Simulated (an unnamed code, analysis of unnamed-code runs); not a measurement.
# Charge state +1 of Si_i (4-fold void) in SiC (F-43m)

One charge state (+1) of a self-interstitial in SiC (F-43m), run in a cell of 54 host atoms with 1 Si put in.

Calculated with the unnamed code; plane-wave PAW DFT, PBE; relaxation and single points of a defect supercell at fixed charge in a uniform background.

## Step 1: The structure

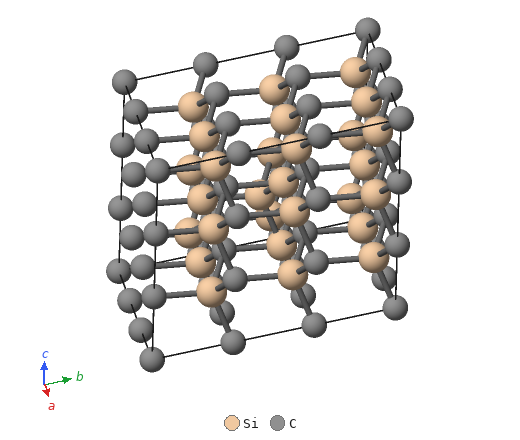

The starting structure, seen slightly off an axis (silicon light orange, carbon grey). Bonds to atoms that aren't drawn are left out. Some periodic images of atoms are drawn too.

The cell holds 55 atoms: 28 Si and 27 C. Its edges and angles: a = 9.290 Å, b = 9.290 Å, c = 9.290 Å, α = 60.0°, β = 60.0°, γ = 60.0°. It derives from SiC (space group F-43m). Nearest the centre at fractional (0.250, 0.917, 0.250): Si55 at 0.00 Å, Si21 at 1.90 Å, Si19 at 1.90 Å, Si3 at 1.90 Å, Si33 at 1.90 Å, C20 at 2.19 Å, C4 at 2.19 Å, C2 at 2.19 Å. The cell carries charge +1.

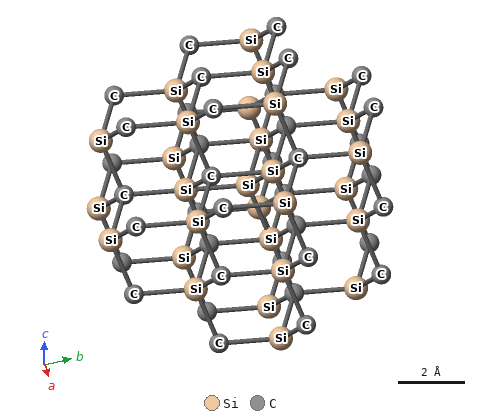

The atoms within 5 Å of the centre.

As a file:

```xyz
55
Lattice="0.0000 6.5691 6.5691 6.5691 0.0000 6.5691 6.5691 6.5691 0.0000" Properties=species:S:1:pos:R:3 pbc="T T T"
Si    0.0000    0.0000    0.0000
C     1.0948    1.0948    1.0948
Si    2.1897    2.1897    0.0000
C     3.2845    3.2845    1.0948
Si    4.3794    4.3794    0.0000
C     5.4742    5.4742    1.0948
Si    2.1897    0.0000    2.1897
C     3.2845    1.0948    3.2845
Si    4.3794    2.1897    2.1897
C     5.4742    3.2845    3.2845
Si    6.5691    4.3794    2.1897
C     7.6639    5.4742    3.2845
Si    4.3794    0.0000    4.3794
C     5.4742    1.0948    5.4742
Si    6.5691    2.1897    4.3794
C     7.6639    3.2845    5.4742
Si    8.7588    4.3794    4.3794
C     9.8536    5.4742    5.4742
Si    0.0000    2.1897    2.1897
C     1.0948    3.2845    3.2845
Si    2.1897    4.3794    2.1897
C     3.2845    5.4742    3.2845
Si    4.3794    6.5691    2.1897
C     5.4742    7.6639    3.2845
Si    2.1897    2.1897    4.3794
C     3.2845    3.2845    5.4742
Si    4.3794    4.3794    4.3794
C     5.4742    5.4742    5.4742
Si    6.5691    6.5691    4.3794
C     7.6639    7.6639    5.4742
Si    4.3794    2.1897    6.5691
C     5.4742    3.2845    7.6639
Si    6.5691    4.3794    6.5691
C     7.6639    5.4742    7.6639
Si    8.7588    6.5691    6.5691
C     9.8536    7.6639    7.6639
Si    0.0000    4.3794    4.3794
C     1.0948    5.4742    5.4742
Si    2.1897    6.5691    4.3794
C     3.2845    7.6639    5.4742
Si    4.3794    8.7588    4.3794
C     5.4742    9.8536    5.4742
Si    2.1897    4.3794    6.5691
C     3.2845    5.4742    7.6639
Si    4.3794    6.5691    6.5691
C     5.4742    7.6639    7.6639
Si    6.5691    8.7588    6.5691
C     7.6639    9.8536    7.6639
Si    4.3794    4.3794    8.7588
C     5.4742    5.4742    9.8536
Si    6.5691    6.5691    8.7588
C     7.6639    7.6639    9.8536
Si    8.7588    8.7588    8.7588
C     9.8536    9.8536    9.8536
Si    7.6639    3.2845    7.6639
```

The host's dielectric constants go in as inputs: 7.06 for the electrons alone, 10.43 with the ions, computed on the host (DFPT, PBEsol, on the r2SCAN cell), and a cell off the functional's own equilibrium shifts the ionic part.

The cell's shortest repeat is 9.3 Å.

The run is spin-polarised, with the moment locked to 1 μB.

## Step 2: Relaxing the atoms, PBE

Each atom starts 0.05 Å or so off its site in a random direction: a symmetric start keeps its symmetry, and would miss off-centre moves and Jahn–Teller distortions. Forces are taken at the zone centre alone. The cell holds 1 electron fewer than the neutral one, with a uniform background that keeps it neutral on the whole. The electron count is odd, so at least one spin is unpaired; this run locks the moment at 1 μB.

File qp1_M1.relax_smeared/input.yaml:

```yaml
crystal:
  lattice:
    - [0.0, 2.18969493, 2.18969493]
    - [2.18969493, 0.0, 2.18969493]
    - [2.18969493, 2.18969493, 0.0]
  atoms:
    - { symbol: Si, position: [0.0, 0.0, 0.0] }
    - { symbol: C, position: [0.25, 0.25, 0.25] }
  supercell: [3, 3, 3]
  defects: [{ interstitial: { symbol: Si, position: [0.25, 0.916667, 0.25] } }]
total_charge: 1
basis:
  ecutwfc: 420
  xc_grid: 2
hamiltonian:
  xc: pbe
  pseudopotentials: { kind: paw, paw: { folder: soft_1 } }
kpoints:
  mp_grid: { grid: [1, 1, 1] }
magnetization:
  spin_polarized: true
  initial_magnetization: 1
  spin_locking: { lock_magnetization: hard }
scf:
  occupations: { method: fermi_dirac, width: 0.01 }
  max_iter: 60
output:
  forces: true
  charged_corrections: { epsilon: 7.06, static_epsilon: 10.43 }
relax:
  f_tol: 0.01
  max_steps: 80
  random_displacement: { amplitude: 0.05, seed: 4354 }
checkpoint:
  write: "../qp1_M1.relax_smeared.run"
  compress: false
  write_wavefunctions: true
  write_every: 100000
```

On the command line:

```bash
dft run input.yaml --threads 4 --pin off --max-ram 7536MiB --backend cpu --events-out ev --progress --plain --runs-dir out
```

Numbers of over 12 decimals in the logs are rounded to 6 here.

Log:

```text
[... repeated set-up lines and file paths are left out, and long positions are rounded to six places ...]
Engine: dft, aarch64-unknown-linux-gnu
Pseudopotentials: kind: paw
Pseudopotential: Si, paw, valence charge 4, recommended cutoff 420 eV (normal), soft_1/Si.paw
Pseudopotential: C, paw, valence charge 4, recommended cutoff 420 eV (normal), soft_1/C.paw
Functional definition: PBE
  parameter kappa = 0.804
  parameter beta = 0.066725
  exchange = pbe_x(kappa = kappa, mu = beta*pi^2/3)
  correlation = pbe_c(beta = beta)
Crystal: 55 atoms, lattice volume = 566.950 Å³
Basis set: ecut = 420 eV, 11017 PW (Γ), exchange–correlation on 128×128×128 points (8 copies of the dense FFT grid, shifted against one another)
Bands: 165, of which v1, the nominal top of the filled ones, is band 110 counted from 1 (109 counted from 0)
Symmetry: 1 space group operations
k-points: 1
Non-local potential: Si, projectors of the file, l = 0: 2, l = 1: 2, l = 2: 1
Non-local potential: C, projectors of the file, l = 0: 2, l = 1: 2, l = 2: 1
PAW form: soft (Blöchl's): semilocal exchange-correlation on the pseudo side does not see the compensation charge
PAW one-centre angular grid: Si, 110 points (default); XC on 64 Gauss nodes
PAW one-centre angular grid: C, 110 points (default); XC on 64 Gauss nodes
Initial density: superposition of atomic densities (chi_scale 0.1, normalization cell)
Starting moments: Σ|m| = 1 μB on 55 of 55 sites
Initial wavefunctions: pseudopotential atomic-orbital guess
Functional: x = pbe(κ = 0.804, μ = 0.219515), c = pbe(β = 0.066725)
SCF iter   1: F=—  HF=-24623.915617 eV  |F-HF|=—  |Δ(HF+E_count)|=         —  Δρ=7.76e-2 (↑7.76e-2 ↓7.74e-2)  dr2=1.70e2  dr2_m=8.53e-2  M=1.000 μB ∫|m|=1.006 μB  β_m=0.30  ethr=3.10e-3  ⟨swp⟩=7.0  Hψ=1666  notcnv=0  defer=38
preconditioner: auto → Resta (q_TF=auto, 2.328 Å⁻¹)  ε∞=4.4  [insulator: Δε(μ)=0.300 eV  Ē_g=12.494 eV  σ=0.010 eV  W_gap=1.00  n_scr=112 (ndim 8)  ℏωp=23.1 eV  f_vac=0.000  D(μ)=0.00/eV (n_scr^D=0)  ε∞_Penn≈4.4]
spin=Collinear: Resta preconditioning applied to the charge; magnetization (m = ρ↑ − ρ↓) channel mixes plain (no charge-response kernel on spin).
SCF iter   2: F=—  HF=-24585.813893 eV  |F-HF|=—  |Δ(HF+E_count)|=    3.81e1  Δρ=4.37e-2 (↑4.37e-2 ↓4.37e-2)  dr2=5.35e1  dr2_m=3.35e-2  M=1.000 μB ∫|m|=1.025 μB  β_m=0.48  ethr=3.10e-3  ⟨swp⟩=3.0  Hψ=635  notcnv=0  defer=92
SCF iter   3: F=—  HF=-24569.895230 eV  |F-HF|=—  |Δ(HF+E_count)|=    1.59e1  Δρ=1.21e-2 (↑1.20e-2 ↓1.21e-2)  dr2=2.26e0  dr2_m=4.02e-3  M=1.000 μB ∫|m|=1.081 μB  β_m=0.71  ethr=3.10e-3  ⟨swp⟩=4.0  Hψ=514  notcnv=0  defer=92
SCF iter   4: F=—  HF=-24569.761091 eV  |F-HF|=—  |Δ(HF+E_count)|=   1.34e-1  Δρ=3.00e-3 (↑3.00e-3 ↓2.55e-3)  dr2=2.37e-1  dr2_m=1.68e-3  M=1.000 μB ∫|m|=1.153 μB  β_m=0.66  ethr=1.03e-3  ⟨swp⟩=3.5  Hψ=584  notcnv=0  defer=92
SCF iter   5: F=—  HF=-24569.748159 eV  |F-HF|=—  |Δ(HF+E_count)|=   1.29e-2  Δρ=8.98e-4 (↑8.98e-4 ↓8.33e-4)  dr2=1.26e-2  dr2_m=9.67e-5  M=1.000 μB ∫|m|=1.161 μB  β_m=0.78  ethr=1.08e-4  ⟨swp⟩=3.5  Hψ=403  notcnv=0  defer=92
SCF iter   6: F=—  HF=-24569.756250 eV  |F-HF|=—  |Δ(HF+E_count)|=   8.09e-3  Δρ=3.30e-4 (↑3.30e-4 ↓2.86e-4)  dr2=2.49e-3  dr2_m=2.37e-5  M=1.000 μB ∫|m|=1.170 μB  β_m=0.80  ethr=5.76e-6  ⟨swp⟩=3.5  Hψ=486  notcnv=0  defer=92
SCF iter   7: F=—  HF=-24569.757641 eV  |F-HF|=—  |Δ(HF+E_count)|=   1.39e-3  Δρ=1.17e-4 (↑1.17e-4 ↓1.02e-4)  dr2=2.98e-4  dr2_m=4.35e-6  M=1.000 μB ∫|m|=1.172 μB  β_m=0.79  ethr=1.14e-6  ⟨swp⟩=2.0  Hψ=538  notcnv=0  defer=92
SCF iter   8: F=—  HF=-24569.757655 eV  |F-HF|=—  |Δ(HF+E_count)|=   1.38e-5  Δρ=2.86e-5 (↑2.86e-5 ↓2.51e-5)  dr2=1.22e-5  dr2_m=3.89e-7  M=1.000 μB ∫|m|=1.173 μB  β_m=0.83  ethr=1.36e-7  ⟨swp⟩=2.0  Hψ=426  notcnv=0  defer=92
SCF iter   9: F=—  HF=-24569.757659 eV  |F-HF|=—  |Δ(HF+E_count)|=   3.95e-6  Δρ=8.49e-6 (↑8.49e-6 ↓7.98e-6)  dr2=1.48e-6  dr2_m=5.80e-8  M=1.000 μB ∫|m|=1.173 μB  β_m=0.80  ethr=1.14e-9  ⟨swp⟩=4.5  Hψ=998  notcnv=0
SCF iter  10: F=—  HF=-24569.757659 eV  |F-HF|=—  |Δ(HF+E_count)|=   1.17e-7  Δρ=2.71e-6 (↑2.71e-6 ↓1.89e-6)  dr2=5.77e-8  dr2_m=1.66e-8  M=1.000 μB ∫|m|=1.173 μB  β_m=0.89  ethr=6.77e-10  ⟨swp⟩=4.0  Hψ=809  notcnv=0
SCF iter  11: F=-24569.757659 eV  HF=-24569.757659 eV  |F-HF|=1.00e-8  |Δ(HF+E_count)|=   5.03e-8  Δρ=1.76e-6 (↑1.76e-6 ↓6.52e-7)  dr2=2.80e-8  dr2_m=5.34e-9  M=1.000 μB ∫|m|=1.173 μB  ethr=2.64e-11  ⟨swp⟩=3.0  Hψ=722  notcnv=0
SCF 1 converged in 11 iterations: F = -24569.757659 eV  dr2 = 2.80e-8
  greatest PAW one-centre occupation: 0.862 electrons in one spin orbital (limit 2), on the Si atom at site 54 (counted from 0), in its partial waves of l = 0
relax step   1: F+E_penalty+E_count = -24569.75765903 eV  Δ(F+E_penalty+E_count) = +0.000e0 eV  max|allowed force component| = 8.790e0 eV/Å  Δτ_max = 0.0000 Å  (11 SCF iters, dr2 threshold 2.50e-6 eV, accepted)
[... the SCF cycles and remarks between the steps are left out from here to the last step ...]
relax step   2: F+E_penalty+E_count = -24575.41012558 eV  Δ(F+E_penalty+E_count) = -5.652e0 eV  max|allowed force component| = 2.549e0 eV/Å  Δτ_max = 0.1951 Å  (7 SCF iters, dr2 threshold 1.00e-4 eV, accepted)
relax step   3: F+E_penalty+E_count = -24576.43836538 eV  Δ(F+E_penalty+E_count) = -1.028e0 eV  max|allowed force component| = 1.180e0 eV/Å  Δτ_max = 0.2000 Å  (6 SCF iters, dr2 threshold 1.00e-4 eV, accepted)
relax step   4: F+E_penalty+E_count = -24576.86115110 eV  Δ(F+E_penalty+E_count) = -4.228e-1 eV  max|allowed force component| = 1.548e0 eV/Å  Δτ_max = 0.2000 Å  (6 SCF iters, dr2 threshold 1.00e-4 eV, accepted)
relax step   5: F+E_penalty+E_count = -24577.38407650 eV  Δ(F+E_penalty+E_count) = -5.229e-1 eV  max|allowed force component| = 1.468e0 eV/Å  Δτ_max = 0.1990 Å  (6 SCF iters, dr2 threshold 1.00e-4 eV, accepted)
relax step   6: F+E_penalty+E_count = -24577.94171656 eV  Δ(F+E_penalty+E_count) = -5.576e-1 eV  max|allowed force component| = 1.150e0 eV/Å  Δτ_max = 0.1951 Å  (7 SCF iters, dr2 threshold 1.00e-4 eV, accepted)
relax step   7: F+E_penalty+E_count = -24578.28495646 eV  Δ(F+E_penalty+E_count) = -3.432e-1 eV  max|allowed force component| = 5.788e-1 eV/Å  Δτ_max = 0.2000 Å  (8 SCF iters, dr2 threshold 1.00e-4 eV, accepted)
relax step   8: F+E_penalty+E_count = -24578.29712896 eV  Δ(F+E_penalty+E_count) = -1.217e-2 eV  max|allowed force component| = 3.734e-1 eV/Å  Δτ_max = 0.0914 Å  (5 SCF iters, dr2 threshold 8.48e-5 eV, accepted)
relax step   9: F+E_penalty+E_count = -24578.32803065 eV  Δ(F+E_penalty+E_count) = -3.090e-2 eV  max|allowed force component| = 1.230e-1 eV/Å  Δτ_max = 0.0279 Å  (6 SCF iters, dr2 threshold 3.53e-5 eV, accepted)
relax step  10: F+E_penalty+E_count = -24578.33041124 eV  Δ(F+E_penalty+E_count) = -2.381e-3 eV  max|allowed force component| = 2.636e-2 eV/Å  Δτ_max = 0.0074 Å  (5 SCF iters, dr2 threshold 1.64e-6 eV, accepted)
SCF iter   1: F=—  HF=-24578.330268 eV  |F-HF|=—  |Δ(HF+E_count)|=         —  Δρ=8.05e-5 (↑7.70e-5 ↓8.05e-5)  dr2=1.60e-4  dr2_m=4.11e-7  M=1.000 μB ∫|m|=1.135 μB  β_m=0.30  ethr=9.01e-7  ⟨swp⟩=5.0  Hψ=788  notcnv=0  defer=92
SCF iter   2: F=—  HF=-24578.330246 eV  |F-HF|=—  |Δ(HF+E_count)|=   2.27e-5  Δρ=5.61e-5 (↑5.40e-5 ↓5.61e-5)  dr2=7.23e-5  dr2_m=2.06e-7  M=1.000 μB ∫|m|=1.135 μB  β_m=0.61  ethr=7.29e-8  ⟨swp⟩=1.5  Hψ=381  notcnv=0  defer=92
SCF iter   3: F=—  HF=-24578.330600 eV  |F-HF|=—  |Δ(HF+E_count)|=   3.54e-4  Δρ=8.44e-6 (↑8.06e-6 ↓8.44e-6)  dr2=1.14e-6  dr2_m=8.18e-9  M=1.000 μB ∫|m|=1.135 μB  β_m=0.68  ethr=3.30e-8  ⟨swp⟩=2.0  Hψ=449  notcnv=0  defer=92
SCF iter   4: F=—  HF=-24578.330600 eV  |F-HF|=—  |Δ(HF+E_count)|=   7.10e-9  Δρ=2.54e-6 (↑2.53e-6 ↓2.54e-6)  dr2=1.19e-7  dr2_m=8.18e-10  M=1.000 μB ∫|m|=1.135 μB  β_m=0.78  ethr=4.57e-11  ⟨swp⟩=5.0  Hψ=1051  notcnv=0
SCF iter   5: F=-24578.330600 eV  HF=-24578.330600 eV  |F-HF|=1.70e-9  |Δ(HF+E_count)|=   2.36e-8  Δρ=6.34e-7 (↑5.61e-7 ↓6.34e-7)  dr2=9.63e-9  dr2_m=1.32e-10  M=1.000 μB ∫|m|=1.135 μB  ethr=4.57e-11  ⟨swp⟩=4.0  Hψ=779  notcnv=0
SCF 11 converged in 5 iterations: F = -24578.330600 eV  dr2 = 9.63e-9
relax step  11: F+E_penalty+E_count = -24578.33060013 eV  Δ(F+E_penalty+E_count) = -1.889e-4 eV  max|allowed force component| = 2.162e-3 eV/Å  Δτ_max = 0.0021 Å  (5 SCF iters, accepted)
NSCF: frozen V_eff on 1 k-points
the band table was solved once a step of the walk had ended and its energy, with any forces and stress, was formed, with the checks that follow a solve (1725 applications of the Hamiltonian). They found nothing against the state; [...]
SCF converged after 5 iterations
Magnetization: 1.0000 μB (110.0000 up, 109.0000 down)
Absolute magnetization: 1.1385 μB (∫|ρ↑−ρ↓|, with the PAW one-centre terms)
Spin contamination: 0.0035 ħ² per cell (⟨S²⟩ above its minimum at these occupations)
Per-site moments (μB) at R_I (Å): [(0.00104302, 0.774837), (0.010092, 0.774837), (0.00983767, 0.772589), [... 52 left out ...]
Free energy (F): -24578.330600 eV
Harris-Foulkes:  -24578.330600 eV  (|F-HF|=1.70e-9)
Internal energy: -24578.330600 eV  (E = F + TS)
E sigma→0 (E₀):  -24578.330600 eV
Fermi energy:    10.554631 (↑ 11.203942, ↓ 10.493333) eV
--- Per-component energies (eV) ---
  E_band       = 839.852239
  E_kinetic    = 3682.640280
  E_local      = -2629.953734  (includes V_loc(G=0)·N_el)
  E_nonlocal   = 1226.408394
  E_hartree    = 897.885434
  E_xc         = -2903.256260
  E_vxc        = -2975.271848  (∫ρ·V_xc dr)
  E_paw        = -17030.032317  (= ΣΔE_a)
  E_vpaw       = -259.743052  (= ΣTr[D̂ρ^β])
  E_aug_tail   = 0.001436  (compensation charges beyond the density's cutoff)
  E_ewald      = -7822.023834
  E_smearing   = -0.000000  (= −TS)
  E_closure    = 0.000000  (closes the sum)
  E_deformation_potential = 18.240767  (in the stress; not in F)
  Σ components = -24578.330600   (vs F -24578.330600, Δ=0.00e0)
--- Forces (eV/Å), atoms counted from 1 ---
  atom   1  Si    -0.00049371    -0.00092203    -0.00077510
  atom   2  C     -0.00013089     0.00081448     0.00035940
  atom   3  Si    -0.00169006     0.00111775     0.00057486
  atom   4  C     -0.00060400     0.00031167     0.00151301
  [... 14 atoms left out ...]
  atom  19  Si    -0.00081080     0.00042032     0.00009263
  atom  20  C      0.00106928     0.00005437     0.00064221
  atom  21  Si    -0.00168245    -0.00059375    -0.00068776
  [... 10 atoms left out ...]
  atom  32  C      0.00013195    -0.00078360    -0.00031516
  atom  33  Si    -0.00187849    -0.00005042    -0.00035879
  atom  34  C      0.00059444     0.00056140    -0.00006513
  [... 20 atoms left out ...]
  atom  55  Si     0.00216154     0.00151249    -0.00104490
  max |Σ_I F_I| component: 7.87e-6 eV/Å
--- Charged-cell corrections in eV (Makov–Payne, q = +1.000 e, ε = 10.430) ---
  F (periodic)     = -24578.330600  (uncorrected; the corrections below are reported, never added to it)
  E_corr1          = +0.240896  (monopole, q²α_M/2εL)
  F Makov-Payne    = -24578.089705  (F + E_corr1; no measured alignment; for a localised charge, not one spread in a band: unchecked)
  no potential alignment in this run, which stands beside a crystal: run the host's input off dft write-host-input, and read the two finished runs by dft place-levels (neither reads a slab, a wire or a sheet, whose cell leaves a vacuum)
--- Band table (eV) ---
  k-point 0 ↑: bands = ["-6.1057", "-4.6820", "-4.1939", "-3.9227", [... 157 left out ...] "17.8305", "18.1953", "18.3772", "18.3996"]
  k-point 0 ↓: bands = ["-6.0508", "-4.6404", "-4.1316", "-3.9026", [... 157 left out ...] "17.9502", "18.2405", "18.3951", "18.4383"]
--- Relaxed structure (11 steps of the walk, 11 accepted, 0 SCFs on fresh bases) ---
  F+E_penalty+E_count = -24578.33060013 eV   max|allowed force component| = 2.162e-3 eV/Å
  atoms:
    - { symbol: Si, position: [-0.007102, -0.001034, 0.001001] }
    - { symbol: C, position: [0.080644, 0.083884, 0.075832] }
    - { symbol: Si, position: [-0.000345, -0.007130, 0.326186] }
    - { symbol: C, position: [0.089679, 0.076944, 0.413620] }
    [... 14 atoms left out ...]
    - { symbol: Si, position: [0.332956, 0.001266, -0.021956] }
    - { symbol: C, position: [0.421659, 0.089957, 0.052154] }
    - { symbol: Si, position: [0.298448, -0.033235, 0.478273] }
    [... 10 atoms left out ...]
    - { symbol: C, position: [0.415589, 0.748950, 0.075833] }
    - { symbol: Si, position: [0.324571, 0.667962, 0.326189] }
    - { symbol: C, position: [0.408651, 0.757991, 0.413606] }
    [... 20 atoms left out ...]
    - { symbol: Si, position: [0.298461, 0.966754, 0.250365] }
```

It took 97 s on 4 threads of Arm Neoverse N1, shared host; peak memory 0.89 GiB.

The steps of the relaxation:

| step | energy less that of the first step (eV) | largest force component (eV/Å) |
| --- | --- | --- |
| 1 | 0.0000 | 8.7897 |
| 2 | -5.6525 | 2.5495 |
| 3 | -6.6807 | 1.1795 |
| 4 | -7.1035 | 1.5476 |
| 5 | -7.6264 | 1.4685 |
| 6 | -8.1841 | 1.1502 |
| 7 | -8.5273 | 0.5788 |
| 8 | -8.5395 | 0.3734 |
| 9 | -8.5704 | 0.1230 |
| 10 | -8.5728 | 0.0264 |
| 11 | -8.5729 | 0.0022 |

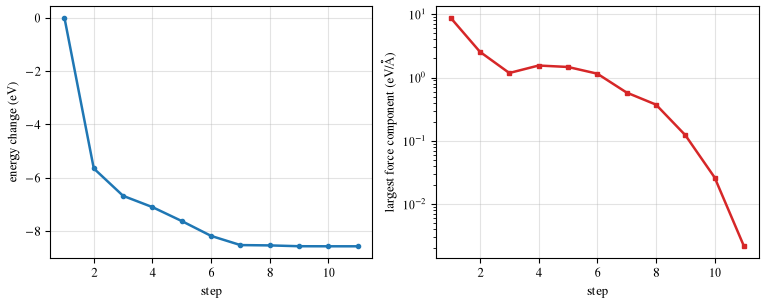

Energy and largest force along the relaxation.

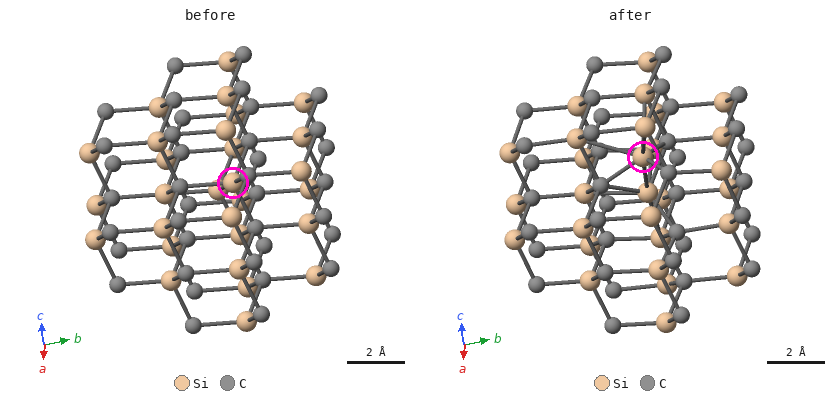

Before and after: the atoms that start within 5 Å of the centre. Si21, which moves most, is ringed if it is among them.

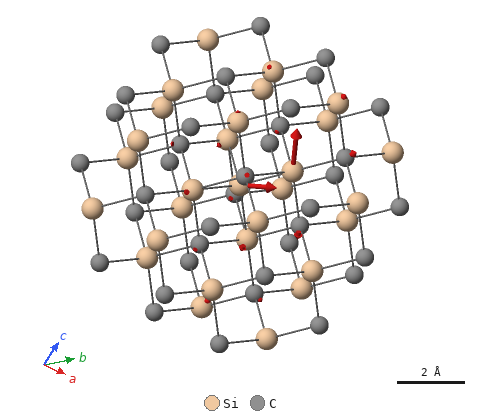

Displacements in the relaxation from the typed sites near the centre, exaggerated, the mean shift taken out; the longest in the cell stands for 1.12 Å.

The atoms that moved most (Å, from the sites as typed, ahead of the random displacement, the mean shift of all atoms taken out):

| atom | dx | dy | dz | length |
| --- | --- | --- | --- | --- |
| Si21 | 0.729 | 0.729 | -0.440 | 1.120 |
| Si55 | 0.326 | 0.326 | 0.655 | 0.801 |
| C20 | -0.166 | -0.166 | 0.084 | 0.250 |
| Si19 | -0.141 | -0.141 | 0.014 | 0.200 |
| C22 | 0.127 | 0.127 | 0.084 | 0.198 |
| Si23 | 0.101 | 0.101 | 0.014 | 0.144 |
| Si3 | -0.099 | -0.044 | -0.041 | 0.116 |
| Si33 | -0.044 | -0.099 | -0.041 | 0.116 |

The largest force component ends at 0.0022 eV/Å, within the tolerance of 0.01 eV/Å. The energy fell by 8.57 eV, counted from the randomly displaced start.

Neighbours of Si55 at the end:

| atom | distance (Å) |
| --- | --- |
| C20 | 1.762 |
| C34 | 1.933 |
| C4 | 1.933 |
| Si21 | 2.117 |
| Si19 | 2.255 |
| Si33 | 2.409 |
| Si3 | 2.409 |
| C32 | 2.687 |
| C2 | 2.687 |

Among the bonds that opened: Si21–C20 1.90 to 3.25 Å.

Among the atoms that came to bonding distance: Si21–Si5 2.41 Å (from 3.10); Si21–Si23 2.26 Å (from 3.10); Si21–Si35 2.41 Å (from 3.10).

(Continued in part 2 of 2.)

[Logs are printed without paths, hosts, clocks, repeated set-up lines and the standing remarks that a program may print on its own settings, such as how far it seeks lower states.]

[Hosts, paths, dates, database ids (printed as entryN), source tags and the programs' standing remarks are cut or masked in the printed files.]

[A defect's name tells the site on which it was built; relaxed atoms can leave that site.]

[For some hosts the program warned that the k-mesh of the response run may be too coarse for force constants and the static dielectric constant; such warnings are not shown here.]
